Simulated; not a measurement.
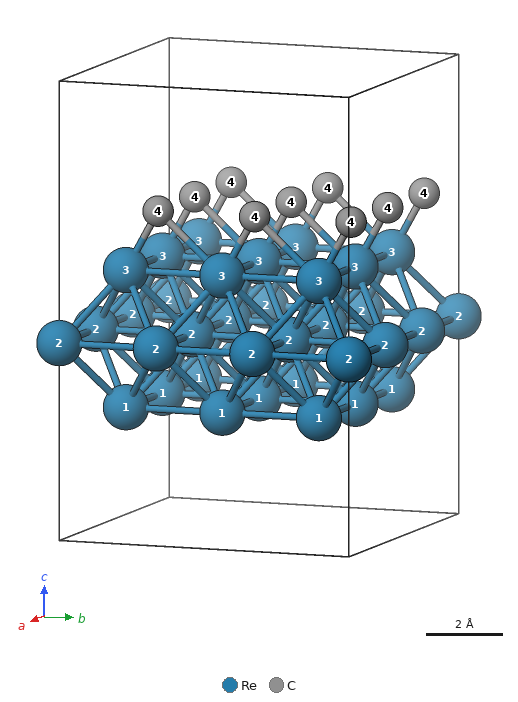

Figure 1. The input geometry (ball-and-stick view of the 3 × 3 repeat of the cell, with the vacuum cut short, seen slightly off an axis; atoms are numbered from 1 in the order of the input). An atom can appear more than once, as a periodic image.

**Geometry relaxation, with input and output: Re3C (part 1 of 2)**

The run: geometry relaxation of Re3C (slab, 4 atoms in the cell). Method and program: DFT LDA, scalar-relativistic, plane waves, PAW, no spin polarisation.

The structure derives from an entry of the Crystallography Open Database. The input holds or restrains some coordinates. Forces given for the steps count only the free coordinates. Figures and captions count atoms from 1; the log counts them from 0 in places.

## Input file
```yaml
crystal:
  lattice:
    - [2.7298127531, 0.0, 0.0]
    - [0.0, 2.7298127531, 0.0]
    - [0.0, 0.0, 19.169161725]
  atoms:
    - { symbol: Re, position: [0.5, 0.5, 0.2086684883] }
    - { symbol: Re, position: [0.0, 0.0, 0.3043751591] }
    - { symbol: Re, position: [0.5, 0.5, 0.400078096] }
    - { symbol: C, position: [0.5, 0.8333333333, 0.4848225565] }
basis:
  ecutwfc: 420
kpoints:
  mp_grid: { grid: [10, 10, 1] }
hamiltonian:
  xc: lda
scf:
  occupations: { method: gaussian, width: 0.1 }
output:
  forces: true
  eigenvalues: true
relax:
  adjacent_minimum: "off"
  f_tol: 0.025
  max_steps: 16
  constraints: [{ sites: [0, 1, 2] }, { sites: [3], fix: xy }]
efield:
  axis: 3
  dipole_correction: true
  ramp_width: 0.04
```

Hardware: 1 thread of Intel Xeon @ 2.50GHz (Skylake/Cascade Lake), 32 GiB of memory available, shared host.

Launch command:
```bash
dft run input.yaml --threads 1 --pin off --max-ram 3072MiB --backend cpu --events-out ev --progress --plain --runs-dir out
```

## Log
```
Engine: dft, x86_64-unknown-linux-gnu
Pseudopotentials: kind: paw
Pseudopotential: Re, paw, valence charge 15, recommended cutoff 420 eV (normal), Re.paw
Pseudopotential: C, paw, valence charge 4, recommended cutoff 420 eV (normal), C.paw
Functional definition: SPW92
  exchange = slater_x
  correlation = pw_c
Crystal: 4 atoms, lattice volume = 142.846 Å³
Basis set: ecut = 420 eV, 2853 PW (Γ)
Bands: 30, of which v1, the nominal top of the filled ones, is band 25 counted from 1 (24 counted from 0)
Symmetry: 2 space group operations
Space group: Pm (ITA 6), of the structure as read, at distance tolerance 5.2e-5 Å
k-points: 36 of 100 (time reversal used)
Non-local potential: Re, projectors of the file, l = 0: 3, l = 1: 2, l = 2: 2, l = 3: 1
Non-local potential: C, projectors of the file, l = 0: 2, l = 1: 2, l = 2: 1
PAW form: soft (Blöchl's): semilocal exchange-correlation on the pseudo side does not see the compensation charge
PAW frozen core: Re, regenerated for the run's functional, and the local potential with it (the file was generated under x = pbe(κ = 0.804, μ = 0.2195149727645171), c = pbe(β = 0.06672455060314922))
PAW frozen core: C, regenerated for the run's functional, and the local potential with it (the file was generated under x = pbe(κ = 0.804, μ = 0.2195149727645171), c = pbe(β = 0.06672455060314922))
PAW one-centre angular grid: Re, 590 points (default); XC on 64 Gauss nodes
PAW one-centre angular grid: C, 110 points (default); XC on 64 Gauss nodes
Initial density: superposition of atomic densities (neutral atoms: chi_scale 0, normalization atom), corrected by the library's trained network
Initial wavefunctions: pseudopotential atomic-orbital guess
Functional: x = slater, c = lda
SCF iter   1: F=—  HF=-32059.920347 eV  |F-HF|=—  |Δ(HF+E_count)|=         —  Δρ=3.74e-2  dr2=2.60e1  ethr=1.77e-3  p=-0.151 e·Å  D=-1.91e-1 V/Å  ΔV_dip=3.66 eV  dr2_dipole=1.25e1  V_vac-E_F(+/−)=8.33/4.67 eV  ⟨swp⟩=8.6  Hψ=5900  notcnv=0
efield: sawtooth ramp at fractional position 0.8267 (placed from the atoms, in the widest stretch of the axis that holds none; the zero of the levels goes with the place), width 0.0400; the density the first Hamiltonian is built on has a dipole p = -0.151 e·Å; the dipole correction subtracts the counter field D = -1.91e-1 V/Å, which shifts the + side's vacuum level by +3.66 eV against the − side's; the planar-averaged density in the ramp window peaks in size at 2.0e-4 e/Å³
preconditioner: auto → LDOS  [metal: Δε(μ)=0.037 eV  Ē_g=5.542 eV  σ=0.100 eV  W_gap=0.21  n_scr=12 (ndim 8)  ℏωp=15.5 eV  f_vac=0.549  D(μ)=2.99/eV (n_scr^D=10)  β→1.0]
SCF iter   2: F=—  HF=-32059.535074 eV  |F-HF|=—  |Δ(HF+E_count)|=   3.85e-1  Δρ=1.80e-2  dr2=5.69e0  ethr=1.77e-3  p=-0.056 e·Å  D=-7.14e-2 V/Å  ΔV_dip=1.37 eV  dr2_dipole=2.76e0  V_vac-E_F(+/−)=6.84/5.47 eV  ⟨swp⟩=2.6  Hψ=1938  notcnv=0  defer=21
SCF iter   3: F=—  HF=-32059.378927 eV  |F-HF|=—  |Δ(HF+E_count)|=   1.56e-1  Δρ=4.71e-3  dr2=3.04e-1  ethr=1.77e-3  p=-0.076 e·Å  D=-9.68e-2 V/Å  ΔV_dip=1.86 eV  dr2_dipole=1.58e-1  V_vac-E_F(+/−)=7.12/5.27 eV  ⟨swp⟩=2.1  Hψ=1597  notcnv=0  defer=24
SCF iter   4: F=—  HF=-32059.374410 eV  |F-HF|=—  |Δ(HF+E_count)|=   4.52e-3  Δρ=1.07e-3  dr2=5.07e-3  ethr=6.21e-4  p=-0.085 e·Å  D=-1.08e-1 V/Å  ΔV_dip=2.06 eV  dr2_dipole=2.03e-3  V_vac-E_F(+/−)=7.25/5.19 eV  ⟨swp⟩=1.1  Hψ=1171  notcnv=0  defer=24
SCF iter   5: F=—  HF=-32059.374308 eV  |F-HF|=—  |Δ(HF+E_count)|=   1.02e-4  Δρ=3.79e-4  dr2=1.12e-3  ethr=1.03e-5  p=-0.087 e·Å  D=-1.10e-1 V/Å  ΔV_dip=2.11 eV  dr2_dipole=2.76e-4  V_vac-E_F(+/−)=7.27/5.15 eV  ⟨swp⟩=2.2  Hψ=1525  notcnv=0  defer=24
SCF iter   6: F=—  HF=-32059.374295 eV  |F-HF|=—  |Δ(HF+E_count)|=   1.28e-5  Δρ=1.27e-4  dr2=8.30e-5  ethr=2.28e-6  p=-0.088 e·Å  D=-1.11e-1 V/Å  ΔV_dip=2.13 eV  dr2_dipole=8.82e-6  V_vac-E_F(+/−)=7.27/5.14 eV  ⟨swp⟩=1.7  Hψ=1211  notcnv=0  defer=24
SCF iter   7: F=-32059.374304 eV  HF=-32059.374305 eV  |F-HF|=1.38e-6  |Δ(HF+E_count)|=   1.02e-5  Δρ=4.53e-5  dr2=3.65e-6  ethr=3.19e-8  p=-0.088 e·Å  D=-1.11e-1 V/Å  ΔV_dip=2.14 eV  dr2_dipole=1.95e-7  V_vac-E_F(+/−)=7.27/5.13 eV  ⟨swp⟩=11.3  Hψ=5780  notcnv=0
SCF 1 converged in 7 iterations: F = -32059.374304 eV  dr2 = 3.65e-6
  greatest PAW one-centre occupation: 0.999 electrons in one spin orbital (limit 2), on the Re atom at site 1 (counted from 0), in its partial waves of l = 0
relax step   1: F+E_penalty+E_count = -32059.37430386 eV  Δ(F+E_penalty+E_count) = +0.000e0 eV  max|allowed force component| = 9.892e-1 eV/Å  Δτ_max = 0.0000 Å  (7 SCF iters, dr2 threshold 1.56e-5 eV, accepted)
Initial density: handed on by an earlier stage of this run
Initial wavefunctions: those handed on with the density
iter 1 solved again at ethr=1.37e-4 eV; its pass at ethr=3.10e-3 eV (dr2=6.71e-2 eV) is discarded
SCF iter   1: F=—  HF=-32059.404226 eV  |F-HF|=—  |Δ(HF+E_count)|=         —  Δρ=3.29e-3  dr2=6.71e-2  ethr=1.37e-4  p=-0.088 e·Å  D=-1.11e-1 V/Å  ΔV_dip=2.14 eV  dr2_dipole=2.23e-2  V_vac-E_F(+/−)=7.29/5.15 eV  ⟨swp⟩=1.4  Hψ=3123  notcnv=0  defer=20
efield: sawtooth ramp at fractional position 0.8267 (handed on by an earlier solve), width 0.0400; the density the first Hamiltonian is built on has a dipole p = -0.088 e·Å; the dipole correction subtracts the counter field D = -1.11e-1 V/Å, which shifts the + side's vacuum level by +2.14 eV against the − side's; the planar-averaged density in the ramp window peaks in size at 2.6e-6 e/Å³
preconditioner: auto → LDOS  [metal: Δε(μ)=0.009 eV  Ē_g=5.583 eV  σ=0.100 eV  W_gap=0.05  n_scr=12 (ndim 8)  ℏωp=15.5 eV  f_vac=0.553  D(μ)=4.34/eV (n_scr^D=26)  β→1.0]
SCF iter   2: F=—  HF=-32059.402398 eV  |F-HF|=—  |Δ(HF+E_count)|=   1.83e-3  Δρ=2.13e-3  dr2=1.93e-2  ethr=1.37e-4  p=-0.086 e·Å  D=-1.09e-1 V/Å  ΔV_dip=2.09 eV  dr2_dipole=2.84e-3  V_vac-E_F(+/−)=7.22/5.13 eV  ⟨swp⟩=2.0  Hψ=1512  notcnv=0  defer=20
SCF iter   3: F=—  HF=-32059.400525 eV  |F-HF|=—  |Δ(HF+E_count)|=   1.87e-3  Δρ=8.67e-4  dr2=5.13e-3  ethr=3.93e-5  p=-0.086 e·Å  D=-1.09e-1 V/Å  ΔV_dip=2.09 eV  dr2_dipole=1.34e-3  V_vac-E_F(+/−)=7.22/5.14 eV  ⟨swp⟩=2.6  Hψ=1647  notcnv=0  defer=20
SCF iter   4: F=—  HF=-32059.400138 eV  |F-HF|=—  |Δ(HF+E_count)|=   3.86e-4  Δρ=3.05e-4  dr2=7.73e-4  ethr=1.05e-5  p=-0.086 e·Å  D=-1.09e-1 V/Å  ΔV_dip=2.08 eV  dr2_dipole=2.34e-4  V_vac-E_F(+/−)=7.21/5.13 eV  ⟨swp⟩=1.8  Hψ=1396  notcnv=0  defer=20
SCF iter   5: F=-32059.400095 eV  HF=-32059.400121 eV  |F-HF|=2.63e-5  |Δ(HF+E_count)|=   1.71e-5  Δρ=7.75e-5  dr2=2.52e-5  ethr=1.25e-7  p=-0.085 e·Å  D=-1.08e-1 V/Å  ΔV_dip=2.07 eV  dr2_dipole=7.12e-6  V_vac-E_F(+/−)=7.20/5.13 eV  ⟨swp⟩=9.6  Hψ=6064  notcnv=0
SCF 2 converged in 5 iterations: F = -32059.400095 eV  dr2 = 2.52e-5
relax step   2: F+E_penalty+E_count = -32059.40009500 eV  Δ(F+E_penalty+E_count) = -2.579e-2 eV  max|allowed force component| = 4.816e-1 eV/Å  Δτ_max = 0.0349 Å  (5 SCF iters, dr2 threshold 6.12e-5 eV, accepted)
SCF iter   1: F=—  HF=-32059.410000 eV  |F-HF|=—  |Δ(HF+E_count)|=         —  Δρ=2.69e-3  dr2=4.47e-2  ethr=8.68e-4  p=-0.085 e·Å  D=-1.08e-1 V/Å  ΔV_dip=2.07 eV  dr2_dipole=1.40e-2  V_vac-E_F(+/−)=7.22/5.15 eV  ⟨swp⟩=2.4  Hψ=1934  notcnv=0  defer=18
efield: sawtooth ramp at fractional position 0.8267 (handed on by an earlier solve), width 0.0400; the density the first Hamiltonian is built on has a dipole p = -0.085 e·Å; the dipole correction subtracts the counter field D = -1.08e-1 V/Å, which shifts the + side's vacuum level by +2.07 eV against the − side's; the planar-averaged density in the ramp window peaks in size at 3.2e-6 e/Å³
preconditioner: auto → LDOS  [metal: Δε(μ)=0.006 eV  Ē_g=5.615 eV  σ=0.100 eV  W_gap=0.04  n_scr=12 (ndim 8)  ℏωp=15.5 eV  f_vac=0.555  D(μ)=4.55/eV (n_scr^D=34)  β→1.0]
SCF iter   2: F=—  HF=-32059.408832 eV  |F-HF|=—  |Δ(HF+E_count)|=   1.17e-3  Δρ=1.79e-3  dr2=1.13e-2  ethr=9.12e-5  p=-0.083 e·Å  D=-1.05e-1 V/Å  ΔV_dip=2.02 eV  dr2_dipole=1.34e-3  V_vac-E_F(+/−)=7.15/5.13 eV  ⟨swp⟩=2.0  Hψ=1802  notcnv=0  defer=19
SCF iter   3: F=—  HF=-32059.407524 eV  |F-HF|=—  |Δ(HF+E_count)|=   1.31e-3  Δρ=6.77e-4  dr2=3.13e-3  ethr=2.32e-5  p=-0.083 e·Å  D=-1.05e-1 V/Å  ΔV_dip=2.02 eV  dr2_dipole=8.65e-4  V_vac-E_F(+/−)=7.16/5.14 eV  ⟨swp⟩=2.6  Hψ=1698  notcnv=0  defer=19
SCF iter   4: F=—  HF=-32059.407287 eV  |F-HF|=—  |Δ(HF+E_count)|=   2.38e-4  Δρ=2.41e-4  dr2=4.90e-4  ethr=6.39e-6  p=-0.083 e·Å  D=-1.05e-1 V/Å  ΔV_dip=2.01 eV  dr2_dipole=1.48e-4  V_vac-E_F(+/−)=7.15/5.13 eV  ⟨swp⟩=1.8  Hψ=1329  notcnv=0  defer=19
SCF iter   5: F=-32059.407266 eV  HF=-32059.407277 eV  |F-HF|=1.02e-5  |Δ(HF+E_count)|=   1.03e-5  Δρ=5.58e-5  dr2=1.12e-5  ethr=2.96e-8  p=-0.083 e·Å  D=-1.05e-1 V/Å  ΔV_dip=2.00 eV  dr2_dipole=2.80e-6  V_vac-E_F(+/−)=7.14/5.13 eV  ⟨swp⟩=9.6  Hψ=6414  notcnv=0
SCF 3 converged in 5 iterations: F = -32059.407266 eV  dr2 = 1.12e-5
relax step   3: F+E_penalty+E_count = -32059.40726634 eV  Δ(F+E_penalty+E_count) = -7.171e-3 eV  max|allowed force component| = 3.090e-2 eV/Å  Δτ_max = 0.0278 Å  (5 SCF iters, dr2 threshold 1.45e-5 eV, accepted)
```

The LDA relaxation behind this (4 atoms in its input) needed 52 s (wall time) on one thread of Intel Xeon Platinum 8259CL (Skylake/Cascade Lake). The machine was shared, so the time is rough. The program was a development build.
